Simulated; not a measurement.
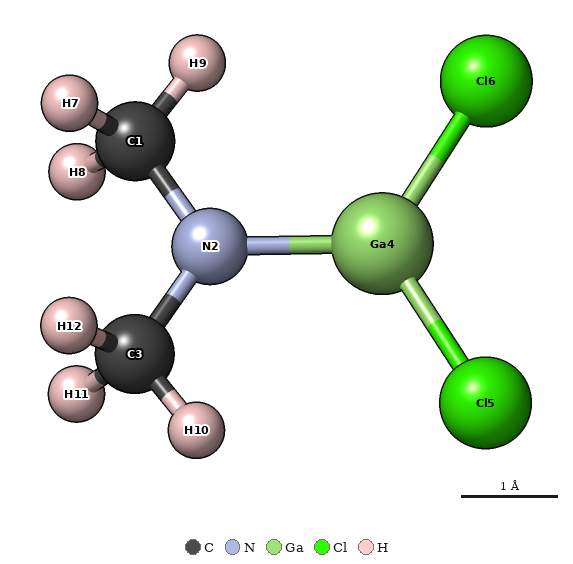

Fig. 1: The structure as given in the input (ball-and-stick view, seen at a tilt; atoms are numbered from 1 in the order of the input). Sticks mark near contacts.

**Molecular dynamics, with input and output: C2H6Cl2GaN (part 1 of 2)**

- system: C2H6Cl2GaN, SMILES C[N](C)[Ga]([Cl])[Cl]
- method: RKS BLYP-d4/6-31G*

The geometry comes from this level: PBE0-D4/def2-TZVP. Figures and captions count atoms from 1; the log counts them from 0 in places.

### Input
```yaml
crystal:
  periodic: [false, false, false]
  atoms:
    - {symbol: C, position_ang: [-0.504137, -0.570583, 1.224274]}
    - {symbol: N, position_ang: [-0.000337, 0.000302, -0.000274]}
    - {symbol: C, position_ang: [0.982628, -0.812844, -0.672470]}
    - {symbol: Ga, position_ang: [-0.549730, 1.589408, -0.633976]}
    - {symbol: Cl, position_ang: [0.244090, 2.362250, -2.449839]}
    - {symbol: Cl, position_ang: [-2.004933, 2.728647, 0.419212]}
    - {symbol: H, position_ang: [0.305117, -0.732589, 1.949104]}
    - {symbol: H, position_ang: [-0.984057, -1.541549, 1.041480]}
    - {symbol: H, position_ang: [-1.242007, 0.087825, 1.685483]}
    - {symbol: H, position_ang: [1.324931, -0.330413, -1.589392]}
    - {symbol: H, position_ang: [0.569414, -1.794689, -0.940328]}
    - {symbol: H, position_ang: [1.859012, -0.985754, -0.033273]}
basis:
  gaussian: {orbitals: "6-31G*"}
hamiltonian: {xc: {name: BLYP}, dispersion: d4}
md: {timestep: 1 fs, n_steps: 50, ensemble: nvt_langevin, temperature: 300, initial_velocities: maxwell_boltzmann, friction: 0.01, seed: 261}
```

Launched with:
```bash
dft run in.yaml --threads 4 --pin off --events-out ev --progress --plain --max-ram 11315MiB
```

### Output
```
Functional definition: BLYP
  name "BLYP"
  cite "Becke, Phys. Rev. A 38, 3098 (1988) doi:10.1103/PhysRevA.38.3098"
  cite "Lee, Yang & Parr, Phys. Rev. B 37, 785 (1988) doi:10.1103/PhysRevB.37.785"
  parameter beta = 0.0042
  parameter a = 0.04918
  parameter b = 0.132
  parameter c = 0.2533
  parameter d = 0.349
  exchange = b88_x(beta = beta)
  correlation = lyp_c(a = a, b = b, c = c, d = d)
1624 factors; their error is unknown
mean field evaluation 1: about -81066.8305 eV, gradient 7.7e1 eV
mean field evaluation 2: about -80991.7428 eV, gradient 1.8e2 eV
mean field evaluation 4: about -81079.3386 eV, gradient 1.5e1 eV
mean field evaluation 8: about -81079.7914 eV, gradient 8.1e-2 eV
mean field evaluation 16: about -81079.7206 eV, gradient 1.0e-4 eV
mean field -81079.72055478 eV, -2979.6247725796 hartree, gradient 2.7e-5 eV, S^2 0.000000; 0 other end points of the search recorded, 0 dependent functions left out
the calculation of the forces begins
reference -81079.72093021 eV, -2979.6247863763 hartree; 45, 45 occupied and 85, 85 virtual orbitals, 1624 factors
md step     0: t =     0.00 fs  T =   275.0 K  F+E_penalty+E_count = -81080.44641895 eV  E_kin = 0.426558 eV  (29 SCF iters)
these checks for a lower state are left out or cut short: starts, cluster_reference, orbital_swaps, neighbouring_geometries, increment
1624 factors; their error is unknown
mean field -81079.70045721 eV, -2979.6240340077 hartree, gradient 7.5e-6 eV, S^2 0.000000; 0 other end points of the search recorded, 0 dependent functions left out
the calculation of the forces begins
reference -81079.70083375 eV, -2979.6240478453 hartree; 45, 45 occupied and 85, 85 virtual orbitals, 1624 factors
md step     1: t =     1.00 fs  T =   261.9 K  F+E_penalty+E_count = -81080.42582672 eV  E_kin = 0.406171 eV  (32 SCF iters, 3 dispersion substeps)
[... from here on the SCF iterations and repeated set-up lines of each step are left out, up to the last step ...]
md step     2: t =     2.00 fs  T =   208.2 K  F+E_penalty+E_count = -81080.35737673 eV  E_kin = 0.322969 eV  (32 SCF iters, 3 dispersion substeps)
md step     3: t =     3.00 fs  T =   146.9 K  F+E_penalty+E_count = -81080.28856238 eV  E_kin = 0.227928 eV  (32 SCF iters, 3 dispersion substeps)
md step     4: t =     4.00 fs  T =   128.3 K  F+E_penalty+E_count = -81080.25892209 eV  E_kin = 0.199070 eV  (32 SCF iters, 3 dispersion substeps)
md step     5: t =     5.00 fs  T =   134.3 K  F+E_penalty+E_count = -81080.27748871 eV  E_kin = 0.208331 eV  (32 SCF iters, 3 dispersion substeps)
md step     6: t =     6.00 fs  T =   157.3 K  F+E_penalty+E_count = -81080.32475282 eV  E_kin = 0.244052 eV  (32 SCF iters, 3 dispersion substeps)
md step     7: t =     7.00 fs  T =   168.1 K  F+E_penalty+E_count = -81080.35028927 eV  E_kin = 0.260766 eV  (32 SCF iters, 3 dispersion substeps)
md step     8: t =     8.00 fs  T =   155.6 K  F+E_penalty+E_count = -81080.32673510 eV  E_kin = 0.241368 eV  (32 SCF iters, 3 dispersion substeps)
md step     9: t =     9.00 fs  T =   151.9 K  F+E_penalty+E_count = -81080.30058156 eV  E_kin = 0.235643 eV  (32 SCF iters, 3 dispersion substeps)
md step    10: t =    10.00 fs  T =   169.6 K  F+E_penalty+E_count = -81080.32707271 eV  E_kin = 0.263061 eV  (32 SCF iters, 3 dispersion substeps)
md step    11: t =    11.00 fs  T =   228.4 K  F+E_penalty+E_count = -81080.39038206 eV  E_kin = 0.354271 eV  (33 SCF iters, 3 dispersion substeps)
md step    12: t =    12.00 fs  T =   224.0 K  F+E_penalty+E_count = -81080.41738504 eV  E_kin = 0.347455 eV  (32 SCF iters, 3 dispersion substeps)
md step    13: t =    13.00 fs  T =   198.1 K  F+E_penalty+E_count = -81080.37387062 eV  E_kin = 0.307273 eV  (32 SCF iters, 3 dispersion substeps)
md step    14: t =    14.00 fs  T =   156.0 K  F+E_penalty+E_count = -81080.29509427 eV  E_kin = 0.241929 eV  (33 SCF iters, 3 dispersion substeps)
md step    15: t =    15.00 fs  T =   115.5 K  F+E_penalty+E_count = -81080.24500221 eV  E_kin = 0.179150 eV  (33 SCF iters, 3 dispersion substeps)
md step    16: t =    16.00 fs  T =   121.7 K  F+E_penalty+E_count = -81080.25586259 eV  E_kin = 0.188722 eV  (32 SCF iters, 3 dispersion substeps)
md step    17: t =    17.00 fs  T =   166.9 K  F+E_penalty+E_count = -81080.31488378 eV  E_kin = 0.258925 eV  (33 SCF iters, 3 dispersion substeps)
md step    18: t =    18.00 fs  T =   207.7 K  F+E_penalty+E_count = -81080.36866836 eV  E_kin = 0.322144 eV  (31 SCF iters, 3 dispersion substeps)
md step    19: t =    19.00 fs  T =   195.0 K  F+E_penalty+E_count = -81080.35878182 eV  E_kin = 0.302546 eV  (33 SCF iters, 3 dispersion substeps)
md step    20: t =    20.00 fs  T =   150.9 K  F+E_penalty+E_count = -81080.30232293 eV  E_kin = 0.234058 eV  (33 SCF iters, 3 dispersion substeps)
md step    21: t =    21.00 fs  T =   143.8 K  F+E_penalty+E_count = -81080.27446861 eV  E_kin = 0.223067 eV  (33 SCF iters, 3 dispersion substeps)
md step    22: t =    22.00 fs  T =   166.3 K  F+E_penalty+E_count = -81080.31383359 eV  E_kin = 0.257965 eV  (33 SCF iters, 3 dispersion substeps)
md step    23: t =    23.00 fs  T =   188.7 K  F+E_penalty+E_count = -81080.35563869 eV  E_kin = 0.292765 eV  (33 SCF iters, 3 dispersion substeps)
md step    24: t =    24.00 fs  T =   177.3 K  F+E_penalty+E_count = -81080.33512036 eV  E_kin = 0.275046 eV  (33 SCF iters, 3 dispersion substeps)
md step    25: t =    25.00 fs  T =   159.6 K  F+E_penalty+E_count = -81080.26253852 eV  E_kin = 0.247552 eV  (33 SCF iters, 3 dispersion substeps)
md step    26: t =    26.00 fs  T =   137.7 K  F+E_penalty+E_count = -81080.20139773 eV  E_kin = 0.213519 eV  (33 SCF iters, 3 dispersion substeps)
md step    27: t =    27.00 fs  T =   163.3 K  F+E_penalty+E_count = -81080.20774157 eV  E_kin = 0.253368 eV  (33 SCF iters, 3 dispersion substeps)
md step    28: t =    28.00 fs  T =   216.6 K  F+E_penalty+E_count = -81080.27686367 eV  E_kin = 0.335925 eV  (33 SCF iters, 3 dispersion substeps)
md step    29: t =    29.00 fs  T =   236.3 K  F+E_penalty+E_count = -81080.33846906 eV  E_kin = 0.366482 eV  (32 SCF iters, 3 dispersion substeps)
md step    30: t =    30.00 fs  T =   238.8 K  F+E_penalty+E_count = -81080.31552537 eV  E_kin = 0.370428 eV  (32 SCF iters, 3 dispersion substeps)
md step    31: t =    31.00 fs  T =   182.6 K  F+E_penalty+E_count = -81080.22185752 eV  E_kin = 0.283230 eV  (33 SCF iters, 3 dispersion substeps)
md step    32: t =    32.00 fs  T =   149.1 K  F+E_penalty+E_count = -81080.18054360 eV  E_kin = 0.231279 eV  (33 SCF iters, 3 dispersion substeps)
md step    33: t =    33.00 fs  T =   188.3 K  F+E_penalty+E_count = -81080.25366788 eV  E_kin = 0.292095 eV  (32 SCF iters, 3 dispersion substeps)
md step    34: t =    34.00 fs  T =   258.3 K  F+E_penalty+E_count = -81080.34504867 eV  E_kin = 0.400693 eV  (32 SCF iters, 3 dispersion substeps)
md step    35: t =    35.00 fs  T =   272.7 K  F+E_penalty+E_count = -81080.35812812 eV  E_kin = 0.423002 eV  (32 SCF iters, 3 dispersion substeps)
md step    36: t =    36.00 fs  T =   233.7 K  F+E_penalty+E_count = -81080.30163384 eV  E_kin = 0.362565 eV  (32 SCF iters, 3 dispersion substeps)
md step    37: t =    37.00 fs  T =   193.1 K  F+E_penalty+E_count = -81080.25075940 eV  E_kin = 0.299572 eV  (31 SCF iters, 3 dispersion substeps)
md step    38: t =    38.00 fs  T =   200.9 K  F+E_penalty+E_count = -81080.25669962 eV  E_kin = 0.311661 eV  (32 SCF iters, 3 dispersion substeps)
md step    39: t =    39.00 fs  T =   229.4 K  F+E_penalty+E_count = -81080.30345687 eV  E_kin = 0.355805 eV  (32 SCF iters, 3 dispersion substeps)
md step    40: t =    40.00 fs  T =   232.3 K  F+E_penalty+E_count = -81080.32347958 eV  E_kin = 0.360360 eV  (32 SCF iters, 3 dispersion substeps)
md step    41: t =    41.00 fs  T =   222.2 K  F+E_penalty+E_count = -81080.28883726 eV  E_kin = 0.344667 eV  (33 SCF iters, 3 dispersion substeps)
md step    42: t =    42.00 fs  T =   181.0 K  F+E_penalty+E_count = -81080.24443672 eV  E_kin = 0.280769 eV  (33 SCF iters, 3 dispersion substeps)
md step    43: t =    43.00 fs  T =   178.2 K  F+E_penalty+E_count = -81080.23709647 eV  E_kin = 0.276394 eV  (33 SCF iters, 3 dispersion substeps)
md step    44: t =    44.00 fs  T =   202.0 K  F+E_penalty+E_count = -81080.26809381 eV  E_kin = 0.313269 eV  (32 SCF iters, 3 dispersion substeps)
md step    45: t =    45.00 fs  T =   231.2 K  F+E_penalty+E_count = -81080.29174922 eV  E_kin = 0.358570 eV  (32 SCF iters, 3 dispersion substeps)
md step    46: t =    46.00 fs  T =   217.8 K  F+E_penalty+E_count = -81080.26721354 eV  E_kin = 0.337781 eV  (32 SCF iters, 3 dispersion substeps)
md step    47: t =    47.00 fs  T =   196.1 K  F+E_penalty+E_count = -81080.21750051 eV  E_kin = 0.304141 eV  (32 SCF iters, 3 dispersion substeps)
md step    48: t =    48.00 fs  T =   171.5 K  F+E_penalty+E_count = -81080.19970130 eV  E_kin = 0.266059 eV  (32 SCF iters, 3 dispersion substeps)
md step    49: t =    49.00 fs  T =   198.2 K  F+E_penalty+E_count = -81080.23881692 eV  E_kin = 0.307468 eV  (32 SCF iters, 3 dispersion substeps)
these checks for a lower state are left out or cut short: starts, cluster_reference, orbital_swaps, neighbouring_geometries, increment
1624 factors; their error is unknown
mean field -81079.60156793 eV, -2979.6203998937 hartree, gradient 9.0e-6 eV, S^2 0.000000; 0 other end points of the search recorded, 0 dependent functions left out
the calculation of the forces begins
reference -81079.60194848 eV, -2979.6204138784 hartree; 45, 45 occupied and 85, 85 virtual orbitals, 1624 factors
1624 factors; their error is unknown
mean field evaluation 416: about -81079.0775 eV, gradient 1.7e1 eV
mean field -81079.60156793 eV, -2979.6203998937 hartree, gradient 2.7e-5 eV, S^2 0.000000; 1 other end points of the search recorded, 0 dependent functions left out
the calculation of the forces begins
reference -81079.60194848 eV, -2979.6204138784 hartree; 45, 45 occupied and 85, 85 virtual orbitals, 1624 factors
md step    50: t =    50.00 fs  T =   240.4 K  F+E_penalty+E_count = -81080.29776254 eV  E_kin = 0.372952 eV  (31 SCF iters, 3 dispersion substeps)
```

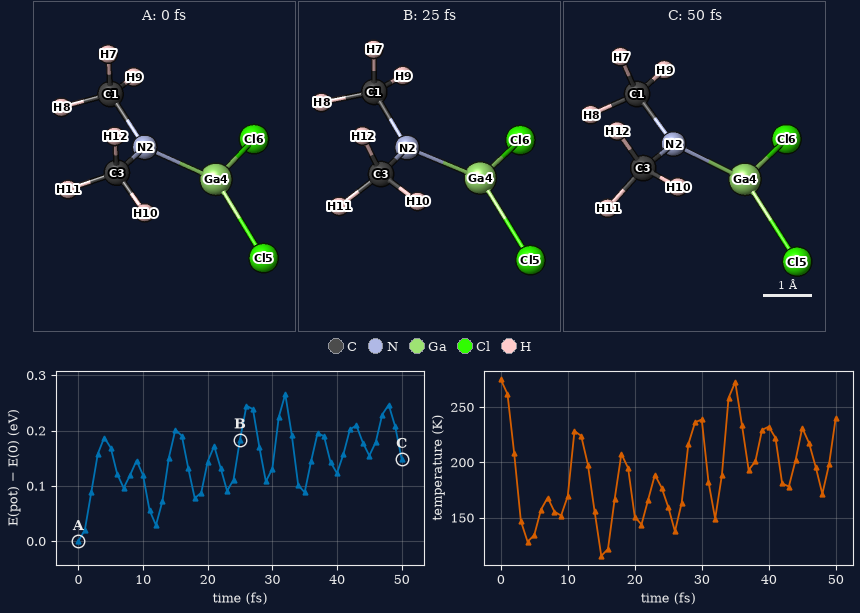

Fig. 2: Frames of the molecular dynamics (ball-and-stick, seen at a tilt) above the curves, on which the letters mark them. The trajectory kept here has 51 frames over 50 fs. The temperature starts at 275 K, ranges from 115 to 275 K and averages 205 K over the second half. The potential energy ends 0.149 eV above its first value. After an unweighted best fit of the last frame on the first, the root-mean-square displacement is 0.30 Å, and H10 has moved furthest (0.58 Å).

Time and hardware: a run of the calculation behind this (12 atoms in its input) took 40 s of wall time on 4 threads of AMD EPYC 9R45. The host was shared, so the time is rough. The program was a development build.
